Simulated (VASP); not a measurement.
# Electron bands of RuSe₂ under strain

RuSe₂ (space group Pa3̄, No. 205), a = 5.934 Å. Calculated in VASP with the PBEsol functional (6 × 6 × 6 k-points). Changes of the cell edges count from the unstrained cell. Each panel has its zero at its own valence-band top.

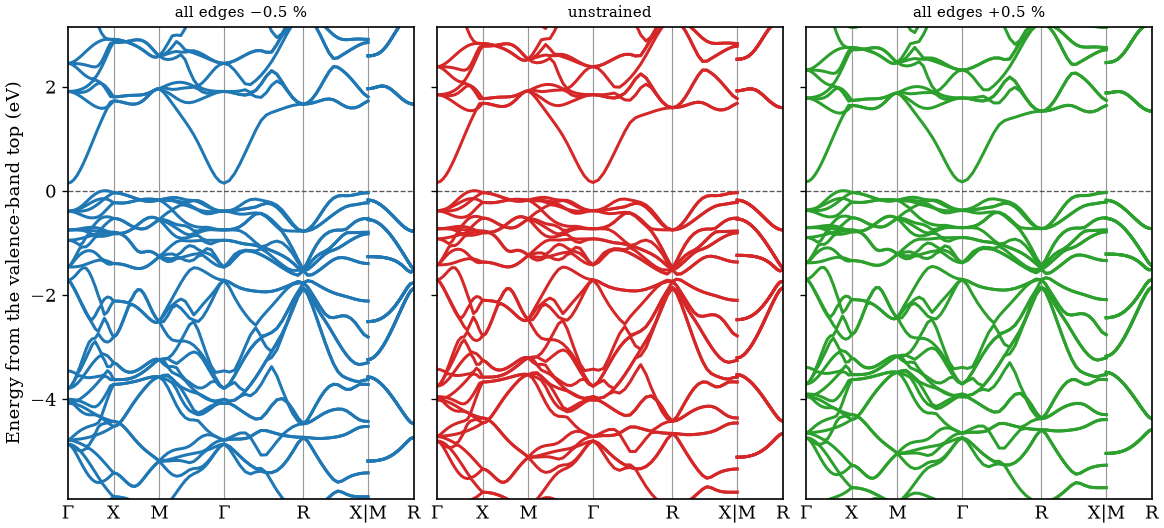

| cell | gap on the path (eV) | smallest vertical gap (eV) | valence top | conduction bottom |
| --- | --- | --- | --- | --- |
| all edges −0.5 % | 0.14 | 0.53 | between X and Γ (about 20 % of the way from X) | Γ |
| unstrained | 0.16 | 0.54 | between X and Γ (about 20 % of the way from X) | Γ |
| all edges +0.5 % | 0.17 | 0.54 | between X and Γ (about 20 % of the way from X) | Γ |

The gap on this path is largest at all edges +0.5 %, 0.17 eV, and smallest at all edges −0.5 %, 0.14 eV. Gaps from PBEsol tend to fall short of measured ones, often by a third or more. The run leaves out spin–orbit coupling, which splits some of these bands by up to a few tenths of an eV.

What the underlying runs cost (VASP, SCF and bands, PBEsol, RuSe2, 12 atoms, k-mesh 6×6×6, cutoff 400 eV): 3 runs, 2.6 to 3.1 min each, on 8 MPI ranks of Intel Xeon Platinum 8488C (Sapphire Rapids), shared host.
